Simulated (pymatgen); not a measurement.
# CaH₂O₂ seen with X-rays and with neutrons

CaH₂O₂ in the monoclinic space group C2; a = 6.317 Å, b = 3.591 Å, c = 5.011 Å and β = 97.3° (computed by DFT). The two patterns below are simulations from the same structure, for X-rays of 0.1173 Å and neutrons of 2.0775 Å (without magnetic scattering). The axis Q = 4π sin θ/λ doesn’t depend on the wavelength, so lines of the same planes stand at the same place.

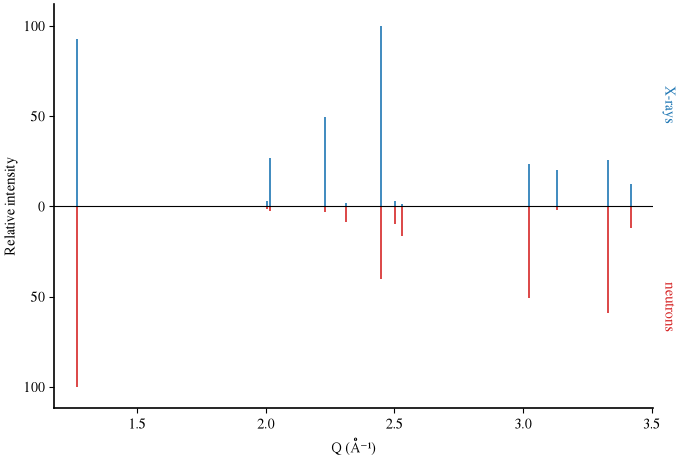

In the range that both cover, (111) (d = 2.569 Å) is the strongest line with X-rays and (001) (d = 4.971 Å) with neutrons. (112) goes from 25 % with X-rays to 59 % with neutrons. (111) goes from 100 % with X-rays to 40 % with neutrons. X-rays scatter from electrons, so Ca with 20 of them outweighs H with 1, and the atoms' scattering falls off towards high Q. Neutrons scatter from nuclei, without such a fall-off, and with scattering lengths that have nothing to do with the number of electrons: 4.7 fm for Ca, 5.8 fm for O and −3.7 fm for H. The negative sign of H means a phase opposite to that of the other nuclei. The X-ray pattern was computed with the atoms at rest, the neutron pattern with B factors of 0.8 to 1.3 Å². Both patterns are scaled to their strongest line in the range shown; lines under about 1 % are missing. Whether CaH₂O₂ takes this structure at room conditions isn't tested here.

Wall times of the underlying runs (pymatgen, CaH2O2), all on 1 thread of Arm Neoverse N1, shared host:

| run | wall time |
| --- | --- |
| X-ray powder pattern | 2.6 s |
| neutron powder pattern | 2.5 s |
